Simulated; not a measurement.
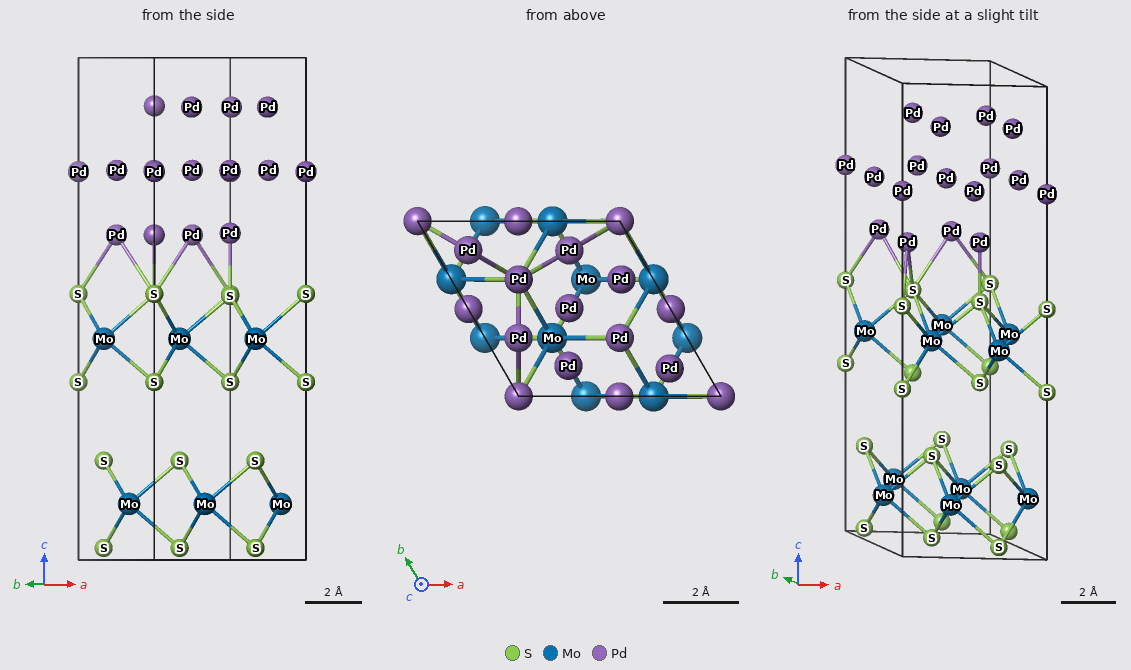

A ball-and-stick picture of a periodic stack of two materials, seen from the side, from above and from the side at a slight tilt; the box is the simulation cell in a reduced setting, and 1×1 cells are drawn in the plane (a layer on the cell's face shows at both ends).

Question: What are the two materials, and along which planes are they stacked?

Answer: MoS2 (0 0 1) (R3m, 18 atoms) and Pd (1 1 1) (Fm-3m, 12 atoms).

Question: Give the in-plane cell and the period of the stack.

Answer: The in-plane vectors are 5.46 and 5.46 Å long, those of MoS2, to which Pd is strained; the stack repeats after 18.1 Å.

The atoms and the stacking vector were relaxed with DFT PBE+D3(BJ), scalar-relativistic, plane waves, PAW, the in-plane cell held. The two parents, named as they started, are listed structures, not always the stable forms, and thin layers can change their stacking on relaxation.

Timing: the PBE+D3(BJ) cell relaxation behind this (30 atoms in its input) took 9.8 min of wall time on 8 threads of Intel Xeon 6975P-C (Granite Rapids), with a peak memory of 8.2 GiB. The host was shared, and the program was a development build.
